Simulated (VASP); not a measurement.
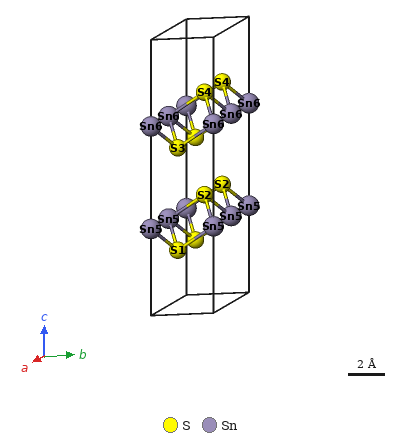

**Figure 1.** The input geometry (ball-and-stick view of the 2 × 1 repeat of the cell, with the vacuum cut short, seen slightly off an axis; atoms are numbered from 1 in the order of the input). An atom can appear more than once, as a periodic image. Near neighbours in the periodic cell (some may lie outside the picture): S has 3 Sn at 2.56 Å; Sn has 6 S at 2.56 Å.

# SnS$_{2}$: geometry relaxation (part 1 of 3)

- system: SnS$_{2}$ (slab, 6 atoms in the cell)
- method: Kohn-Sham DFT of a periodic cell, LDA, VASP PAW LDA potentials, recommended, no spin polarisation (VASP 6.6.1)

The structure derives from an entry of the Crystallography Open Database.

**OSZICAR**
```
N       E                     dE             d eps       ncg     rms          rms(c)
DAV:   1     0.501670783441E+03    0.50167E+03   -0.24932E+04  1298   0.172E+03
DAV:   2     0.375532356238E+02   -0.46412E+03   -0.45536E+03  1462   0.386E+02
DAV:   3    -0.274737526925E+02   -0.65027E+02   -0.63226E+02  1417   0.159E+02
DAV:   4    -0.309373182465E+02   -0.34636E+01   -0.34475E+01  1458   0.396E+01
DAV:   5    -0.310745120328E+02   -0.13719E+00   -0.13713E+00  1766   0.760E+00    0.125E+01
DAV:   6    -0.301121825362E+02    0.96233E+00   -0.20648E+00  1690   0.134E+01    0.847E+00
DAV:   7    -0.300404640392E+02    0.71718E-01   -0.93471E-01  1604   0.538E+00    0.114E+00
DAV:   8    -0.300106286140E+02    0.29835E-01   -0.17792E-01  1702   0.352E+00    0.891E-01
DAV:   9    -0.300106990881E+02   -0.70474E-04   -0.95596E-03  1524   0.523E-01    0.282E-01
DAV:  10    -0.300106195900E+02    0.79498E-04   -0.13127E-03  1741   0.346E-01    0.173E-01
DAV:  11    -0.300106485160E+02   -0.28926E-04   -0.30921E-04  1589   0.107E-01    0.438E-02
DAV:  12    -0.300106655199E+02   -0.17004E-04   -0.26934E-05  1580   0.272E-02    0.238E-02
DAV:  13    -0.300107118488E+02   -0.46329E-04   -0.12718E-05  1381   0.258E-02    0.534E-03
DAV:  14    -0.300107291032E+02   -0.17254E-04   -0.17431E-06  1084   0.787E-03    0.512E-03
DAV:  15    -0.300107432524E+02   -0.14149E-04   -0.62205E-07   989   0.451E-03    0.318E-03
DAV:  16    -0.300107849785E+02   -0.41726E-04   -0.45041E-06  1152   0.546E-03    0.340E-03
DAV:  17    -0.300107938041E+02   -0.88255E-05   -0.50336E-07  1015   0.233E-03    0.201E-03
DAV:  18    -0.300107990000E+02   -0.51960E-05   -0.25811E-07   961   0.193E-03    0.193E-03
DAV:  19    -0.300108011486E+02   -0.21486E-05   -0.60263E-08   974   0.126E-03    0.979E-04
DAV:  20    -0.300108028244E+02   -0.16758E-05   -0.55794E-08   953   0.108E-03    0.578E-04
DAV:  21    -0.300108034148E+02   -0.59036E-06   -0.50392E-08   974   0.806E-04
   1 F= -.30010803E+02 E0= -.30010803E+02  d E =-.300108E+02
       N       E                     dE             d eps       ncg     rms          rms(c)
DAV:   1    -0.300749415861E+02   -0.64139E-01   -0.17129E+00  1477   0.155E+01    0.172E+00
DAV:   2    -0.300278513699E+02    0.47090E-01   -0.13398E-01  1554   0.449E+00    0.685E-01
DAV:   3    -0.300150285650E+02    0.12823E-01   -0.33473E-02  1620   0.208E+00    0.248E-01
DAV:   4    -0.300138989483E+02    0.11296E-02   -0.34581E-03  1858   0.557E-01    0.101E-01
DAV:   5    -0.300136615788E+02    0.23737E-03   -0.36258E-04  1806   0.185E-01    0.505E-02
DAV:   6    -0.300136400831E+02    0.21496E-04   -0.92802E-05  1456   0.790E-02    0.205E-02
DAV:   7    -0.300136363728E+02    0.37103E-05   -0.81580E-06  1550   0.289E-02    0.699E-03
DAV:   8    -0.300136373618E+02   -0.98902E-06   -0.24308E-06  1029   0.176E-02
   2 F= -.30013637E+02 E0= -.30013637E+02  d E =-.283395E-02
       N       E                     dE             d eps       ncg     rms          rms(c)
DAV:   1    -0.300208423467E+02   -0.72060E-02   -0.18101E-01  1484   0.517E+00    0.546E-01
DAV:   2    -0.300159729690E+02    0.48694E-02   -0.13843E-02  1603   0.145E+00    0.221E-01
DAV:   3    -0.300146212604E+02    0.13517E-02   -0.35848E-03  1630   0.681E-01    0.777E-02
DAV:   4    -0.300145129513E+02    0.10831E-03   -0.38617E-04  1825   0.179E-01    0.318E-02
DAV:   5    -0.300144882656E+02    0.24686E-04   -0.38505E-05  1743   0.621E-02    0.166E-02
DAV:   6    -0.300144866409E+02    0.16247E-05   -0.11203E-05  1440   0.289E-02    0.693E-03
DAV:   7    -0.300144863928E+02    0.24811E-06   -0.64592E-07   950   0.102E-02
   3 F= -.30014486E+02 E0= -.30014486E+02  d E =-.368298E-02
       N       E                     dE             d eps       ncg     rms          rms(c)
DAV:   1    -0.300148556560E+02   -0.36902E-03   -0.23432E-02  1507   0.103E+00    0.891E-02
DAV:   2    -0.300148289094E+02    0.26747E-04   -0.14491E-03  1503   0.265E-01    0.385E-02
DAV:   3    -0.300148033123E+02    0.25597E-04   -0.73747E-05  1571   0.864E-02    0.244E-02
DAV:   4    -0.300147952215E+02    0.80908E-05   -0.21111E-05  1719   0.453E-02    0.105E-02
DAV:   5    -0.300147946686E+02    0.55291E-06   -0.27955E-06  1117   0.143E-02
   4 F= -.30014795E+02 E0= -.30014795E+02  d E =-.308276E-03
       N       E                     dE             d eps       ncg     rms          rms(c)
DAV:   1    -0.300154502434E+02   -0.65502E-03   -0.13116E-01  1493   0.244E+00    0.211E-01
DAV:   2    -0.300152893955E+02    0.16085E-03   -0.81932E-03  1503   0.626E-01    0.898E-02
DAV:   3    -0.300151427430E+02    0.14665E-03   -0.42300E-04  1565   0.208E-01    0.564E-02
DAV:   4    -0.300150984768E+02    0.44266E-04   -0.11698E-04  1712   0.105E-01    0.251E-02
DAV:   5    -0.300150952152E+02    0.32615E-05   -0.18131E-05  1675   0.333E-02    0.143E-02
DAV:   6    -0.300150942677E+02    0.94756E-06   -0.13455E-06  1004   0.127E-02
   5 F= -.30015094E+02 E0= -.30015094E+02  d E =-.607875E-03
       N       E                     dE             d eps       ncg     rms          rms(c)
DAV:   1    -0.300151085883E+02   -0.13373E-04   -0.39948E-02  1354   0.102E+00    0.453E-02
DAV:   2    -0.300152368964E+02   -0.12831E-03   -0.14020E-03  1801   0.244E-01    0.217E-02
DAV:   3    -0.300152352181E+02    0.16783E-05   -0.29521E-05  1668   0.374E-02    0.151E-02
DAV:   4    -0.300152345252E+02    0.69289E-06   -0.42498E-06  1271   0.105E-02
   6 F= -.30015235E+02 E0= -.30015235E+02  d E =-.140258E-03
       N       E                     dE             d eps       ncg     rms          rms(c)
DAV:   1    -0.300144124893E+02    0.82273E-03   -0.35965E-01  1347   0.306E+00    0.136E-01
DAV:   2    -0.300155754820E+02   -0.11630E-02   -0.12654E-02  1792   0.740E-01    0.684E-02
DAV:   3    -0.300155584381E+02    0.17044E-04   -0.26297E-04  1692   0.114E-01    0.465E-02
DAV:   4    -0.300155510327E+02    0.74054E-05   -0.39711E-05  1502   0.325E-02    0.297E-02
DAV:   5    -0.300155475133E+02    0.35193E-05   -0.58577E-06  1310   0.172E-02    0.164E-02
DAV:   6    -0.300155474091E+02    0.10424E-06   -0.95567E-06  1357   0.153E-02
   7 F= -.30015547E+02 E0= -.30015547E+02  d E =-.453141E-03
       N       E                     dE             d eps       ncg     rms          rms(c)
DAV:   1    -0.300110202892E+02    0.45272E-02   -0.14386E+00  1340   0.613E+00    0.287E-01
DAV:   2    -0.300158059110E+02   -0.47856E-02   -0.52323E-02  1817   0.153E+00    0.132E-01
DAV:   3    -0.300157305969E+02    0.75314E-04   -0.10990E-03  1711   0.236E-01    0.889E-02
DAV:   4    -0.300157033238E+02    0.27273E-04   -0.16161E-04  1582   0.691E-02    0.560E-02
DAV:   5    -0.300156907582E+02    0.12566E-04   -0.19940E-05  1486   0.370E-02    0.316E-02
DAV:   6    -0.300156890655E+02    0.16928E-05   -0.36039E-05  1589   0.356E-02    0.173E-02
DAV:   7    -0.300156894308E+02   -0.36531E-06   -0.42546E-06  1243   0.117E-02
   8 F= -.30015689E+02 E0= -.30015689E+02  d E =-.595163E-03
       N       E                     dE             d eps       ncg     rms          rms(c)
DAV:   1    -0.300152049142E+02    0.48415E-03   -0.16337E-01  1340   0.206E+00    0.873E-02
DAV:   2    -0.300157277671E+02   -0.52285E-03   -0.56274E-03  1800   0.490E-01    0.438E-02
DAV:   3    -0.300157191844E+02    0.85828E-05   -0.10940E-04  1641   0.717E-02    0.319E-02
DAV:   4    -0.300157160590E+02    0.31254E-05   -0.16744E-05  1310   0.205E-02    0.203E-02
DAV:   5    -0.300157145993E+02    0.14597E-05   -0.29316E-06  1198   0.121E-02    0.108E-02
DAV:   6    -0.300157145716E+02    0.27655E-07   -0.49262E-06  1243   0.106E-02
   9 F= -.30015715E+02 E0= -.30015715E+02  d E =-.620304E-03
       N       E                     dE             d eps       ncg     rms          rms(c)
DAV:   1    -0.300157406055E+02   -0.26006E-04   -0.10397E-03  1255   0.168E-01    0.108E-02
DAV:   2    -0.300157449186E+02   -0.43132E-05   -0.44864E-05  1597   0.457E-02    0.596E-03
DAV:   3    -0.300157447703E+02    0.14832E-06   -0.83602E-07   827   0.744E-03
  10 F= -.30015745E+02 E0= -.30015745E+02  d E =-.301987E-04
       N       E                     dE             d eps       ncg     rms          rms(c)
DAV:   1    -0.300157972298E+02   -0.52311E-04   -0.94947E-03  1213   0.506E-01    0.296E-02
DAV:   2    -0.300158361504E+02   -0.38921E-04   -0.42905E-04  1628   0.137E-01    0.130E-02
DAV:   3    -0.300158347762E+02    0.13742E-05   -0.92766E-06  1488   0.229E-02    0.921E-03
DAV:   4    -0.300158346264E+02    0.14979E-06   -0.22659E-06  1008   0.825E-03
  11 F= -.30015835E+02 E0= -.30015835E+02  d E =-.120055E-03
       N       E                     dE             d eps       ncg     rms          rms(c)
DAV:   1    -0.300158595882E+02   -0.24812E-04   -0.37988E-02  1213   0.101E+00    0.581E-02
DAV:   2    -0.300160183320E+02   -0.15874E-03   -0.17301E-03  1607   0.277E-01    0.280E-02
DAV:   3    -0.300160124861E+02    0.58459E-05   -0.36391E-05  1780   0.453E-02    0.200E-02
DAV:   4    -0.300160116340E+02    0.85210E-06   -0.90060E-06  1294   0.158E-02
  12 F= -.30016012E+02 E0= -.30016012E+02  d E =-.297062E-03
       N       E                     dE             d eps       ncg     rms          rms(c)
DAV:   1    -0.300157448238E+02    0.26766E-03   -0.15184E-01  1213   0.203E+00    0.116E-01
DAV:   2    -0.300163829098E+02   -0.63809E-03   -0.69481E-03  1623   0.558E-01    0.559E-02
DAV:   3    -0.300163585355E+02    0.24374E-04   -0.13732E-04  1788   0.890E-02    0.403E-02
DAV:   4    -0.300163546550E+02    0.38805E-05   -0.36837E-05  1453   0.322E-02    0.280E-02
DAV:   5    -0.300163534219E+02    0.12331E-05   -0.27161E-06  1050   0.147E-02    0.175E-02
DAV:   6    -0.300163529132E+02    0.50871E-06   -0.10423E-05  1361   0.204E-02    0.422E-03
DAV:   7    -0.300163530088E+02   -0.95571E-07   -0.21902E-06  1031   0.881E-03
  13 F= -.30016353E+02 E0= -.30016353E+02  d E =-.638437E-03
       N       E                     dE             d eps       ncg     rms          rms(c)
DAV:   1    -0.300144955980E+02    0.18573E-02   -0.60821E-01  1213   0.406E+00    0.249E-01
DAV:   2    -0.300171080610E+02   -0.26125E-02   -0.28612E-02  1616   0.114E+00    0.104E-01
DAV:   3    -0.300170091716E+02    0.98889E-04   -0.57779E-04  1788   0.184E-01    0.740E-02
DAV:   4    -0.300169964796E+02    0.12692E-04   -0.14723E-04  1613   0.651E-02    0.510E-02
DAV:   5    -0.300169920728E+02    0.44069E-05   -0.11018E-05  1570   0.295E-02    0.328E-02
DAV:   6    -0.300169886192E+02    0.34535E-05   -0.27512E-05  1655   0.383E-02    0.811E-03
DAV:   7    -0.300169890158E+02   -0.39659E-06   -0.63116E-06  1257   0.133E-02
  14 F= -.30016989E+02 E0= -.30016989E+02  d E =-.127444E-02
       N       E                     dE             d eps       ncg     rms          rms(c)
DAV:   1    -0.300078759699E+02    0.91126E-02   -0.24312E+00  1213   0.816E+00    0.507E-01
DAV:   2    -0.300185695882E+02   -0.10694E-01   -0.11701E-01  1640   0.231E+00    0.209E-01
DAV:   3    -0.300181603129E+02    0.40928E-03   -0.21906E-03  1732   0.364E-01    0.150E-01
DAV:   4    -0.300181016193E+02    0.58694E-04   -0.60892E-04  1613   0.137E-01    0.101E-01
DAV:   5    -0.300180841353E+02    0.17484E-04   -0.45500E-05  1619   0.601E-02    0.645E-02
DAV:   6    -0.300180701954E+02    0.13940E-04   -0.96947E-05  1647   0.750E-02    0.164E-02
DAV:   7    -0.300180717534E+02   -0.15579E-05   -0.22691E-05  1369   0.246E-02    0.846E-03
DAV:   8    -0.300180715183E+02    0.23508E-06   -0.99540E-07   968   0.694E-03
  15 F= -.30018072E+02 E0= -.30018072E+02  d E =-.235695E-02
       N       E                     dE             d eps       ncg     rms          rms(c)
DAV:   1    -0.299768761555E+02    0.41196E-01   -0.97401E+00  1213   0.165E+01    0.106E+00
DAV:   2    -0.300215065597E+02   -0.44630E-01   -0.48641E-01  1663   0.467E+00    0.427E-01
DAV:   3    -0.300198306870E+02    0.16759E-02   -0.85268E-03  1723   0.719E-01    0.310E-01
DAV:   4    -0.300195794793E+02    0.25121E-03   -0.24902E-03  1575   0.279E-01    0.206E-01
DAV:   5    -0.300195116469E+02    0.67832E-04   -0.18051E-04  1640   0.115E-01    0.131E-01
DAV:   6    -0.300194555580E+02    0.56089E-04   -0.33518E-04  1631   0.140E-01    0.341E-02
DAV:   7    -0.300194621341E+02   -0.65761E-05   -0.81778E-05  1409   0.452E-02    0.164E-02
DAV:   8    -0.300194610341E+02    0.11001E-05   -0.37918E-06  1262   0.132E-02    0.154E-02
DAV:   9    -0.300194606687E+02    0.36540E-06   -0.21396E-06  1068   0.764E-03
  16 F= -.30019461E+02 E0= -.30019461E+02  d E =-.374610E-02
```

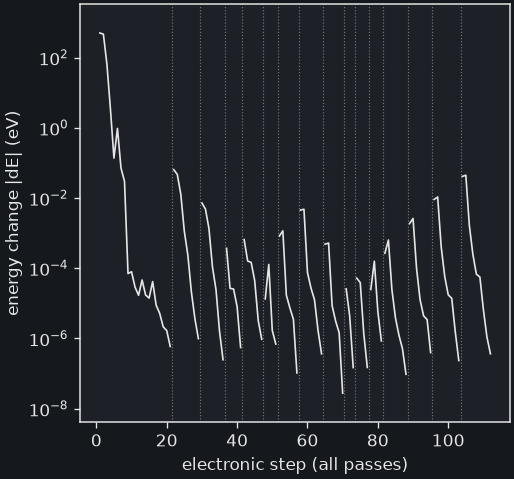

**Figure 2.** Convergence of the self-consistent field: energy change |dE| against the electronic step. Each stretch between dotted lines is the SCF of one geometry step of a relaxation. The 16 ionic steps take 3 to 21 electronic steps each. The density is held fixed in the first few steps, and dE rises again when its update begins.

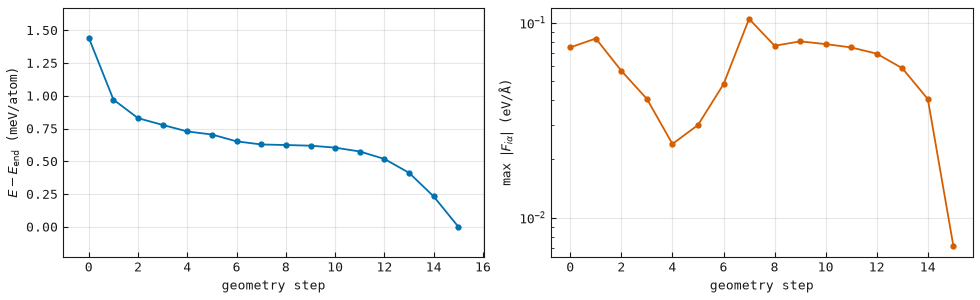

**Figure 3.** Progress of the relaxation, step by step (steps are counted from 0).

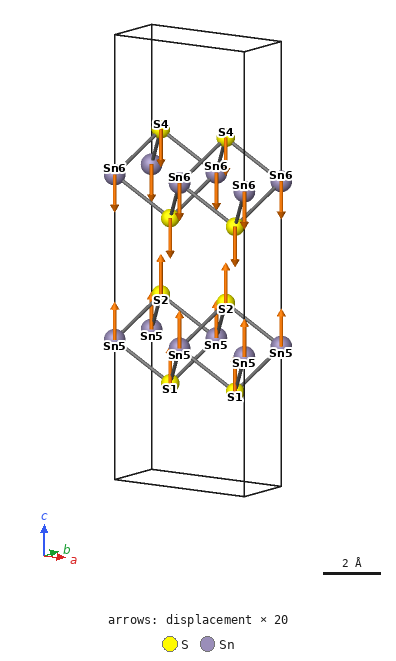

**Figure 4.** The starting structure with the displacements (without the part carried along by the change of the cell) as orange arrows, magnified 20 times (ball-and-stick view of the 2 × 1 repeat of the cell, with the vacuum cut short, seen slightly off an axis). Over 15 geometry steps the energy falls by 1.4 meV per atom. The largest force component goes from 0.075 to 0.0072 eV/Å. The largest moves relative to the cell, 0.072 Å, are those of S2 and S3. Largest moves by element: S 0.072 Å, Sn 0.068 Å. In the plane the drawn cell goes a 7.278 → 7.243 Å (−0.5 %), b 3.639 → 3.622 Å (−0.5 %). Among the contacts that change: S1–Sn5 2.562 → 2.554 Å, S2–Sn5 2.562 → 2.557 Å. (Atoms are counted from 1 in the order of the input.)

**Parts of OUTCAR**
```
PREC = Accurate
   ENCUT = 600
   EDIFF = 1E-6
   ISMEAR = 0
   LREAL = F
   LASPH = T
   NELM = 80
   ISIF = 3
   IBRION = 2
   NSW = 90
   EDIFFG = -0.01

 ion  position               nearest neighbor table
   1  0.667  0.333  0.336-   5 2.56   5 2.56   5 2.56
   2  0.333  0.667  0.445-   5 2.56   5 2.56   5 2.56
   3  0.667  0.333  0.555-   6 2.56   6 2.56   6 2.56
   4  0.333  0.667  0.664-   6 2.56   6 2.56   6 2.56
   5  0.000  0.000  0.391-   1 2.56   2 2.56   2 2.56   1 2.56   1 2.56   2 2.56
   6  0.000  0.000  0.609-   3 2.56   4 2.56   4 2.56   3 2.56   3 2.56   4 2.56

  LATTYP: Found a hexagonal cell.
 ALAT       =     3.6390000000
 C/A-ratio  =     7.3652102226

  Lattice vectors:

 A1 = (   3.6390000000,   0.0000000000,   0.0000000000)
 A2 = (  -1.8195000000,   3.1514664400,   0.0000000000)
 A3 = (   0.0000000000,   0.0000000000,  26.8020000000)

Analysis of symmetry for initial positions (statically):
=====================================================================
 Subroutine PRICEL returns:
 Original cell was already a primitive cell.

 Routine SETGRP: Setting up the symmetry group for a
 hexagonal supercell.

 Subroutine GETGRP returns: Found 12 space group operations
 (whereof 12 operations were pure point group operations)
 out of a pool of 24 trial point group operations.

The static configuration has the point symmetry D_3d.

Analysis of symmetry for dynamics (positions and initial velocities):
=====================================================================
 Subroutine PRICEL returns:
 Original cell was already a primitive cell.

 Routine SETGRP: Setting up the symmetry group for a
 hexagonal supercell.

 Subroutine GETGRP returns: Found 12 space group operations
 (whereof 12 operations were pure point group operations)
 out of a pool of 24 trial point group operations.

The dynamic configuration has the point symmetry D_3d.

 Subroutine INISYM returns: Found 12 space group operations
 (whereof 12 operations are pure point group operations),
 and found     1 'primitive' translations

----------------------------------------------------------------------------------------

                                     Primitive cell

  volume of cell :     307.3703

  direct lattice vectors                    reciprocal lattice vectors
     3.639000000  0.000000000  0.000000000     0.274800769  0.158656298  0.000000000
    -1.819500000  3.151466440  0.000000000     0.000000000  0.317312597  0.000000000
     0.000000000  0.000000000 26.802000000     0.000000000  0.000000000  0.037310648

  length of vectors
     3.639000000  3.638999996 26.802000000     0.317312597  0.317312597  0.037310648

  position of ions in fractional coordinates (direct lattice)
     0.666666670  0.333333330  0.335795840
     0.333333330  0.666666670  0.445265280
     0.666666670  0.333333330  0.554734720
     0.333333330  0.666666670  0.664204160
     0.000000000  0.000000000  0.390530560
     0.000000000  0.000000000  0.609469440

  ion indices of the primitive-cell ions
   primitive index   ion index
                 1           1
                 2           2
                 3           3
                 4           4
                 5           5
                 6           6

----------------------------------------------------------------------------------------

 KPOINTS: regular mesh

Automatic generation of k-mesh.
 Grid dimensions read from file:
 generate k-points for:   12   12    1

 Generating k-lattice:

  Cartesian coordinates                     Fractional coordinates (reciprocal lattice)
     0.022900064  0.013221358  0.000000000     0.083333333  0.000000000  0.000000000
     0.000000000  0.026442716  0.000000000     0.000000000  0.083333333  0.000000000
     0.000000000  0.000000000  0.037310648     0.000000000  0.000000000  1.000000000

  Length of vectors
     0.026442716  0.026442716  0.037310648

  Shift w.r.t. Gamma in fractional coordinates (k-lattice)
     0.000000000  0.000000000  0.000000000

 Subroutine IBZKPT returns following result:
 ===========================================

 Found     19 irreducible k-points:
```

Cost: the LDA cell relaxation behind this (6 atoms in its input) needed 6.5 min of wall time on 4 MPI ranks of Intel Xeon 6975P-C (Granite Rapids). The command was `mpirun -np 4 vasp_std > vasp.out`. The host was shared with other jobs.
